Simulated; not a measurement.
# Single-point calculation, with input and output: CrRh

- system: CrRh (P-6m2, 2 atoms in the cell)
- method: DFT, PBEsol, PAW with the program's default frozen-core files, scalar-relativistic

The structure derives from a Materials Project entry. It belongs to a series of runs on one base structure; here: spiral at 0.4 of the way from GAMMA to K, PAW files. Figures and captions count atoms from 1; the log counts them from 0 in places.

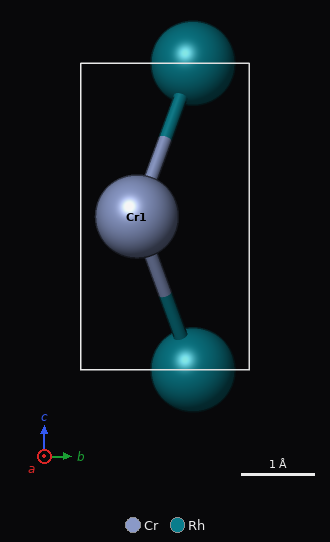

The input geometry (ball-and-stick view of the cell of the calculation, along the a axis; atoms are numbered from 1 in the order of the input). An atom can appear more than once, as a periodic image. Near neighbours in the periodic cell (some may lie outside the picture): Cr has 6 Cr at 2.67 Å and 6 Rh at 2.61 Å; Rh has 6 Cr at 2.61 Å and 6 Rh at 2.67 Å.

**Input**
```yaml
crystal:
  lattice:
    - [2.6729575399, 0.0, 0.0]
    - [-1.33647877, 2.3148491328, 0.0]
    - [0.0, 0.0, 4.219386]
  atoms:
    - { symbol: Cr, position: [0.6666666667, 0.3333333333, 0.5], spin: 3.0, spin_axis: [1.0, 0.0, 0.0] }
    - { symbol: Rh, position: [0.3333333333, 0.6666666667, 0.0], spin: 1.0, spin_axis: [1.0, 0.0, 0.0] }
magnetization:
  noncollinear: true
  spin_spiral: { q: [0.1333333333, 0.1333333333, 0.0] }
kpoints:
  mp_grid: { grid: [15, 15, 6] }
scf:
  occupations: { method: fermi_dirac, width: 0.05 }
  lower_state_search: "off"
hamiltonian:
  xc: pbesol
  pseudopotentials: { kind: paw }
output:
  eigenvalues: false
```

Hardware: 2 threads of Arm Neoverse V2, 24 GiB of memory available, shared host.

Launch command:
```bash
dft run input.yaml --threads 2 --pin off --max-ram 5120MiB --backend cpu --events-out ev --progress --plain --runs-dir out
```

**Log**
```
settings of this run that can trade accuracy for cost: output.eigenvalues: false. Do not mix this run's numbers with those of runs without the same settings; the input reference describes each key
Engine: dft, aarch64-unknown-linux-gnu
Pseudopotentials: kind: paw
Pseudopotential: Cr, paw, valence charge 14, recommended cutoff 420 eV (normal), Cr.paw
Pseudopotential: Rh, paw, valence charge 17, recommended cutoff 420 eV (normal), Rh.paw
Functional definition: PBEsol
  exchange = pbesol_x
  correlation = pbesol_c
Crystal: 2 atoms, lattice volume = 26.107 Å³
Basis set: ecut = 420 eV, 537 PW (Γ)
Bands: 40, of which v1, the nominal top of the filled ones, is band 31 counted from 1 (30 counted from 0)
Symmetry: 2 space group operations
k-points: 452 of 1350
Spin spiral: q = (0.1333333333, 0.1333333333, 0) of the reciprocal vectors; moments are told in the frame that turns with it, a site's in that at the site
Non-local potential: Cr, projectors of the file, l = 0: 3, l = 1: 2, l = 2: 3, l = 3: 1
Non-local potential: Rh, projectors of the file, l = 0: 3, l = 1: 2, l = 2: 2, l = 3: 1
PAW form: soft (Blöchl's): semilocal exchange-correlation on the pseudo side does not see the compensation charge
PAW frozen core: Cr, regenerated for the run's functional, and the local potential with it (the file was generated under x = pbe(κ = 0.804, μ = 0.2195149727645171), c = pbe(β = 0.06672455060314922))
PAW frozen core: Rh, regenerated for the run's functional, and the local potential with it (the file was generated under x = pbe(κ = 0.804, μ = 0.2195149727645171), c = pbe(β = 0.06672455060314922))
PAW one-centre angular grid: Cr, 590 points (default); XC on 64 Gauss nodes
PAW one-centre angular grid: Rh, 590 points (default); XC on 64 Gauss nodes
Initial density: superposition of atomic densities (chi_scale 0.1, normalization cell)
Starting moments: Σ|m| = 4 μB on 2 of 2 sites
Initial wavefunctions: pseudopotential atomic-orbital guess
Functional: x = pbesol(κ = 0.804, μ = 0.12345679012345678), c = pbesol(β = 0.046)
SCF iter   1: F=—  HF=-9689.543932 eV  |F-HF|=—  |Δ(HF+E_count)|=         —  Δρ=2.45e-1  dr2=1.06e1  dr2_m=3.67e0  ethr=3.10e-3  |M|=1.61e0 ∫|m|=1.71e0 μB  |m|>n=0.0e0 m-floor=0.0e0 τ_xc=1.3e-2 mc-row=0.0e0  β_m=0.30  ⟨swp⟩=5.9  Hψ=67775  notcnv=0  defer=178
preconditioner: auto → none  [metal: Δε(μ)=0.001 eV  Ē_g=6.124 eV  σ=0.050 eV  W_gap=0.00  n_scr=8 (ndim 8)  ℏωp=28.1 eV  f_vac=0.000  D(μ)=2.50/eV (n_scr^D=34)]
SCF iter   2: F=—  HF=-9690.442961 eV  |F-HF|=—  |Δ(HF+E_count)|=   8.99e-1  Δρ=3.43e-1  dr2=5.44e1  dr2_m=7.08e-1  ethr=3.10e-3  |M|=1.86e0 ∫|m|=2.02e0 μB  |m|>n=0.0e0 m-floor=0.0e0 τ_xc=1.3e-2 mc-row=0.0e0  β_m=0.30  ⟨swp⟩=3.3  Hψ=42945  notcnv=0  defer=730
SCF iter   3: F=—  HF=-9689.519310 eV  |F-HF|=—  |Δ(HF+E_count)|=   9.24e-1  Δρ=2.21e-1  dr2=2.24e1  dr2_m=1.23e0  ethr=3.10e-3  |M|=1.49e0 ∫|m|=1.57e0 μB  |m|>n=0.0e0 m-floor=0.0e0 τ_xc=1.2e-2 mc-row=0.0e0  β_m=0.30  ⟨swp⟩=3.0  Hψ=41253  notcnv=0  defer=570
SCF iter   4: F=—  HF=-9687.849549 eV  |F-HF|=—  |Δ(HF+E_count)|=    1.67e0  Δρ=8.34e-2  dr2=1.39e0  dr2_m=4.26e-1  ethr=3.10e-3  |M|=1.52e0 ∫|m|=1.63e0 μB  |m|>n=0.0e0 m-floor=0.0e0 τ_xc=1.1e-2 mc-row=0.0e0  β_m=0.30  ⟨swp⟩=2.3  Hψ=28058  notcnv=0  defer=739
SCF iter   5: F=—  HF=-9687.818718 eV  |F-HF|=—  |Δ(HF+E_count)|=   3.08e-2  Δρ=5.49e-2  dr2=4.98e-1  dr2_m=1.86e-1  ethr=3.10e-3  |M|=1.47e0 ∫|m|=1.62e0 μB  |m|>n=0.0e0 m-floor=0.0e0 τ_xc=1.1e-2 mc-row=0.0e0  β_m=0.30  ⟨swp⟩=2.2  Hψ=24975  notcnv=0  defer=632
SCF iter   6: F=—  HF=-9687.808301 eV  |F-HF|=—  |Δ(HF+E_count)|=   1.04e-2  Δρ=5.36e-2  dr2=8.69e-4  dr2_m=1.76e-1  ethr=1.60e-3  |M|=1.34e0 ∫|m|=1.49e0 μB  |m|>n=0.0e0 m-floor=0.0e0 τ_xc=1.1e-2 mc-row=0.0e0  β_m=0.30  ⟨swp⟩=2.0  Hψ=20599  notcnv=0  defer=624
SCF iter   7: F=—  HF=-9687.830060 eV  |F-HF|=—  |Δ(HF+E_count)|=   2.18e-2  Δρ=4.76e-2  dr2=7.88e-4  dr2_m=1.39e-1  ethr=2.80e-6  |M|=1.25e0 ∫|m|=1.41e0 μB  |m|>n=0.0e0 m-floor=0.0e0 τ_xc=1.1e-2 mc-row=0.0e0  β_m=0.30  ⟨swp⟩=2.1  Hψ=34566  notcnv=0  defer=573
SCF iter   8: F=—  HF=-9687.847403 eV  |F-HF|=—  |Δ(HF+E_count)|=   1.73e-2  Δρ=4.05e-2  dr2=4.11e-3  dr2_m=1.01e-1  ethr=2.54e-6  |M|=1.17e0 ∫|m|=1.34e0 μB  |m|>n=0.0e0 m-floor=0.0e0 τ_xc=1.1e-2 mc-row=0.0e0  β_m=0.30  ⟨swp⟩=2.2  Hψ=34232  notcnv=0  defer=573
SCF iter   9: F=—  HF=-9687.859784 eV  |F-HF|=—  |Δ(HF+E_count)|=   1.24e-2  Δρ=3.82e-2  dr2=3.42e-4  dr2_m=8.93e-2  ethr=2.54e-6  |M|=1.09e0 ∫|m|=1.26e0 μB  |m|>n=0.0e0 m-floor=0.0e0 τ_xc=1.1e-2 mc-row=0.0e0  β_m=0.30  ⟨swp⟩=2.0  Hψ=34316  notcnv=0  defer=571
SCF iter  10: F=—  HF=-9687.870803 eV  |F-HF|=—  |Δ(HF+E_count)|=   1.10e-2  Δρ=3.45e-2  dr2=1.83e-4  dr2_m=7.30e-2  ethr=1.10e-6  |M|=1.02e0 ∫|m|=1.20e0 μB  |m|>n=0.0e0 m-floor=0.0e0 τ_xc=1.0e-2 mc-row=0.0e0  β_m=0.30  ⟨swp⟩=2.0  Hψ=31192  notcnv=0  defer=571
SCF iter  11: F=—  HF=-9687.879968 eV  |F-HF|=—  |Δ(HF+E_count)|=   9.16e-3  Δρ=3.14e-2  dr2=2.79e-5  dr2_m=6.05e-2  ethr=5.92e-7  |M|=9.60e-1 ∫|m|=1.14e0 μB  |m|>n=0.0e0 m-floor=0.0e0 τ_xc=9.9e-3 mc-row=0.0e0  β_m=0.30  ⟨swp⟩=2.1  Hψ=31500  notcnv=0  defer=571
Mixer restart at iter 11: flushing history
spin-set hold released at iteration 11 (site moments contracting): the magnetisation degrees of freedom join the quasi-Newton model from the next iteration; the mixer history was flushed
SCF iter  12: F=—  HF=-9687.887736 eV  |F-HF|=—  |Δ(HF+E_count)|=   7.77e-3  Δρ=2.90e-2  dr2=9.80e-5  dr2_m=5.16e-2  ethr=9.01e-8  |M|=9.02e-1 ∫|m|=1.08e0 μB  |m|>n=0.0e0 m-floor=0.0e0 τ_xc=9.3e-3 mc-row=0.0e0  β_m=0.19  ⟨swp⟩=2.5  Hψ=32247  notcnv=0  defer=577
SCF iter  13: F=—  HF=-9687.910143 eV  |F-HF|=—  |Δ(HF+E_count)|=   2.24e-2  Δρ=2.17e-2  dr2=5.70e-3  dr2_m=2.88e-2  ethr=9.01e-8  |M|=7.13e-1 ∫|m|=8.74e-1 μB  |m|>n=0.0e0 m-floor=0.0e0 τ_xc=7.0e-3 mc-row=0.0e0  β_m=0.35  ⟨swp⟩=3.2  Hψ=43076  notcnv=0  defer=573
SCF iter  14: F=—  HF=-9687.939992 eV  |F-HF|=—  |Δ(HF+E_count)|=   2.98e-2  Δρ=1.37e-2  dr2=8.11e-2  dr2_m=6.76e-3  ethr=9.01e-8  |M|=3.60e-1 ∫|m|=5.10e-1 μB  |m|>n=0.0e0 m-floor=0.0e0 τ_xc=3.6e-3 mc-row=0.0e0  β_m=0.34  ⟨swp⟩=3.9  Hψ=48173  notcnv=0  defer=555
SCF iter  15: F=—  HF=-9687.941312 eV  |F-HF|=—  |Δ(HF+E_count)|=   1.32e-3  Δρ=8.12e-3  dr2=3.91e-4  dr2_m=4.48e-3  ethr=9.01e-8  |M|=1.89e-1 ∫|m|=3.08e-1 μB  |m|>n=0.0e0 m-floor=0.0e0 τ_xc=1.7e-3 mc-row=0.0e0  β_m=0.67  ⟨swp⟩=3.3  Hψ=44652  notcnv=0  defer=525
SCF iter  16: F=—  HF=-9687.946184 eV  |F-HF|=—  |Δ(HF+E_count)|=   4.87e-3  Δρ=3.22e-3  dr2=1.05e-3  dr2_m=7.04e-4  ethr=9.01e-8  |M|=5.55e-2 ∫|m|=1.01e-1 μB  |m|>n=0.0e0 m-floor=0.0e0 τ_xc=2.1e-4 mc-row=0.0e0  β_m=0.77  ⟨swp⟩=3.1  Hψ=42416  notcnv=0  defer=527
SCF iter  17: F=—  HF=-9687.946795 eV  |F-HF|=—  |Δ(HF+E_count)|=   6.10e-4  Δρ=6.08e-4  dr2=5.63e-5  dr2_m=2.74e-5  ethr=9.01e-8  |M|=5.59e-3 ∫|m|=7.91e-3 μB  |m|>n=0.0e0 m-floor=0.0e0 τ_xc=3.2e-6 mc-row=0.0e0  β_m=0.76  ⟨swp⟩=3.0  Hψ=38413  notcnv=0  defer=520
SCF iter  18: F=—  HF=-9687.946803 eV  |F-HF|=—  |Δ(HF+E_count)|=   7.93e-6  Δρ=3.38e-4  dr2=2.43e-5  dr2_m=5.01e-6  ethr=9.01e-8  |M|=4.66e-3 ∫|m|=6.31e-3 μB  |m|>n=0.0e0 m-floor=0.0e0 τ_xc=1.2e-6 mc-row=0.0e0  β_m=0.73  ⟨swp⟩=2.0  Hψ=31370  notcnv=0  defer=518
SCF iter  19: F=—  HF=-9687.946801 eV  |F-HF|=—  |Δ(HF+E_count)|=   1.16e-6  Δρ=1.39e-4  dr2=4.43e-6  dr2_m=9.17e-7  ethr=7.84e-8  |M|=7.30e-4 ∫|m|=1.41e-3 μB  |m|>n=0.0e0 m-floor=0.0e0 τ_xc=1.8e-7 mc-row=0.0e0  β_m=0.69  ⟨swp⟩=2.0  Hψ=27471  notcnv=0  defer=518
SCF iter  20: F=—  HF=-9687.946802 eV  |F-HF|=—  |Δ(HF+E_count)|=   2.07e-7  Δρ=4.24e-5  dr2=2.11e-7  dr2_m=1.45e-7  ethr=1.43e-8  |M|=9.56e-5 ∫|m|=4.73e-4 μB  |m|>n=0.0e0 m-floor=0.0e0 τ_xc=3.3e-8 mc-row=0.0e0  β_m=0.66  ⟨swp⟩=2.2  Hψ=26619  notcnv=0  defer=518
iter 21 did not close the SCF: its close was put off for a magnetic moment that had not settled (scf_convergence_deferred on its scf_iter line)
SCF iter  21: F=-9687.946802 eV  HF=-9687.946802 eV  |F-HF|=2.65e-8  |Δ(HF+E_count)|=   1.46e-7  Δρ=1.78e-5  dr2=7.83e-9  dr2_m=2.36e-8  ethr=3.23e-10  |M|=1.41e-4 ∫|m|=2.53e-4 μB  |m|>n=0.0e0 m-floor=0.0e0 τ_xc=1.1e-9 mc-row=0.0e0  β_m=0.83  ⟨swp⟩=2.5  Hψ=34585  notcnv=0
iter 22 did not close the SCF: its close was put off for a magnetic moment that had not settled (scf_convergence_deferred on its scf_iter line)
SCF iter  22: F=-9687.946802 eV  HF=-9687.946802 eV  |F-HF|=3.95e-8  |Δ(HF+E_count)|=   5.34e-8  Δρ=9.38e-6  dr2=4.49e-8  dr2_m=2.58e-9  ethr=2.52e-11  |M|=6.42e-5 ∫|m|=9.27e-5 μB  |m|>n=0.0e0 m-floor=0.0e0 τ_xc=1.3e-10 mc-row=0.0e0  β_m=0.83  ⟨swp⟩=1.0  Hψ=51123  notcnv=0
iter 23 did not close the SCF: its close was put off for a magnetic moment that had not settled (scf_convergence_deferred on its scf_iter line)
SCF iter  23: F=-9687.946802 eV  HF=-9687.946802 eV  |F-HF|=1.91e-9  |Δ(HF+E_count)|=   2.57e-9  Δρ=2.87e-6  dr2=2.40e-9  dr2_m=3.22e-10  ethr=2.52e-11  |M|=3.96e-5 ∫|m|=5.12e-5 μB  |m|>n=0.0e0 m-floor=0.0e0 τ_xc=3.2e-11 mc-row=0.0e0  β_m=0.80  ⟨swp⟩=1.0  Hψ=46071  notcnv=0
iter 24 did not close the SCF: its close was put off for a magnetic moment that had not settled (scf_convergence_deferred on its scf_iter line)
SCF iter  24: F=-9687.946802 eV  HF=-9687.946802 eV  |F-HF|=3.48e-8  |Δ(HF+E_count)|=   2.84e-9  Δρ=9.41e-6  dr2=3.61e-8  dr2_m=3.56e-11  ethr=7.73e-12  |M|=2.04e-5 ∫|m|=2.62e-5 μB  |m|>n=0.0e0 m-floor=0.0e0 τ_xc=7.7e-12 mc-row=0.0e0  β_m=0.52  ⟨swp⟩=1.0  Hψ=50747  notcnv=0  recentre
SCF iter  25: F=-9687.946802 eV  HF=-9687.946802 eV  |F-HF|=4.73e-11  |Δ(HF+E_count)|=   2.38e-9  Δρ=5.55e-7  dr2=8.61e-11  dr2_m=2.38e-11  ethr=7.73e-12  |M|=6.58e-6 ∫|m|=1.13e-5 μB  |m|>n=0.0e0 m-floor=0.0e0 τ_xc=2.1e-12 mc-row=0.0e0  ⟨swp⟩=1.0  Hψ=44549  notcnv=0
WARN: the starting moments were not kept: the SCF closed with an absolute magnetisation of 1.1e-5 μB, where they sum to 4 μB in size (2 sites). That is at most 0.1 of that sum. Measured as dr2_m measures the in/out step, that magnetisation stands 7.8e-11 eV from none, at or under the dr2_threshold of 1.0e-7 eV: it is no larger than a step whose dr2_m would equal this threshold. The system may hold no moment; this SCF shows only that its start led to no more than that. To try another start: raise the starting moments (crystal.atoms[].spin, magnetization.per_species, magnetization.initial_magnetization, or on a non-collinear deck that types none of these the spinor_matrix: blocks that start its atoms; where the total moment is fixed, keep their sum and leave initial_magnetization as it is; typed ones take the place of any that the run laid by itself, positive ones on a crystal's lanthanoids without a Hubbard term where scf.initial_density.shell_occupations: [] is typed) or, if the notice of its spin-set hold's release reads "site moments contracting" or "site moments show no strong build", lengthen the hold (scf.mixing.spin_hold: { on: { confirm: 4 } }). Each may lead to a state that holds a moment. A second SCF, from the converged charge density, with the starting moments and any scf.initial_density.shell_occupations laid on it anew, would have followed, and was not run: the deck does not ask for one (magnetization.retry_lost_moments is false, the default). To let it run, set magnetization.retry_lost_moments: true and run the deck again, where that key's refused combinations let it; where memory then withholds it, that run's warning says so.
SCF 1 converged in 25 iterations: F = -9687.946802 eV  dr2 = 8.61e-11
  greatest PAW one-centre occupation: 1.000 electrons in one spin orbital (limit 2), on the Cr atom at site 0 (counted from 0), in its partial waves of l = 0
```

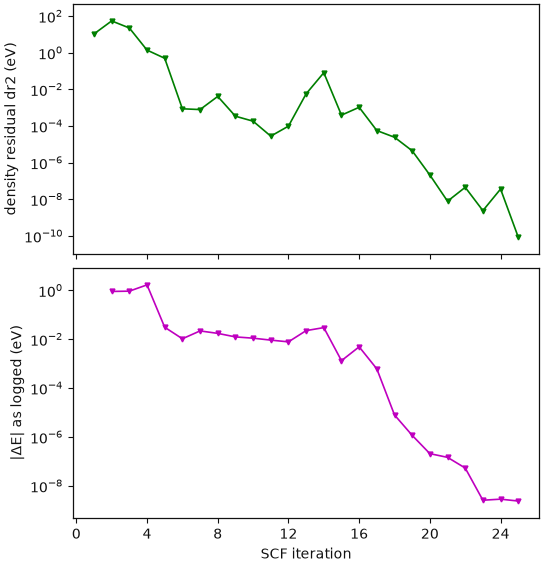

Convergence of the self-consistent field: density residual dr2 and size of the energy change against the SCF iteration. The residual falls unevenly and jumps up by a factor of two or more 8 times on the way down.

```
SCF converged after 25 iterations
Magnetization: |M| = 0.0000 μB,  M = (+0.0000, +0.0000, +0.0000) μB
Absolute magnetization: 0.0000 μB (∫|m|, with the PAW one-centre terms)
  site 0: m = (+0.0000, +0.0000, +0.0000) μB, |m| = 0.0000 μB  (R = 1.08 Å)
  site 1: m = (+0.0000, -0.0000, +0.0000) μB, |m| = 0.0000 μB  (R = 1.08 Å)
Free energy (F): -9687.946802 eV
Harris-Foulkes:  -9687.946802 eV  (|F-HF|=4.73e-11)
Internal energy: -9687.927783 eV  (E = F + TS)
E sigma→0 (E₀):  -9687.937293 eV
Entropy (-TS):   -0.019018 eV (-9.509 meV/atom)
Fermi energy:    20.164523 eV
--- Per-component energies (eV) ---
  E_band       = -255.248731
  E_kinetic    = 915.060631
  E_local      = -2819.743175  (includes V_loc(G=0)·N_el)
  E_nonlocal   = 435.034268
  E_hartree    = 1089.499799
  E_xc         = -359.295030
  E_vxc        = -455.637409  (∫ρ·V_xc dr)
  E_paw        = -4689.992352  (= ΣΔE_a)
  E_vpaw       = -508.963704  (= ΣTr[D̂ρ^β])
  E_aug_tail   = 0.001099  (compensation charges beyond the density's cutoff)
  E_ewald      = -4258.929223
  E_core_change = 0.436199  (= ΣΔE_core)
  E_smearing   = -0.019018  (= −TS)
  E_closure    = 0.000000  (closes the sum)
  Σ components = -9687.946802   (vs F -9687.946802, Δ=0.00e0)
settings of this run that can trade accuracy for cost: output.eigenvalues: false. Do not mix this run's numbers with those of runs without the same settings; the input reference describes each key
```

**Results in brief**

- outcome: converged
- space group (tolerance 0.01 Å): P-6m2 (187)
- electrons treated: 31
- free energy: −9687.9468 eV
- Fermi energy: 20.165 eV
- net moment of the cell: 0.00 μB
- integrated absolute moment: 0.00 μB
- wall time: 2.4 min (CPU time 4.9 min)
- peak memory: 1 GiB

Warnings of the run: some starting moments were not kept.
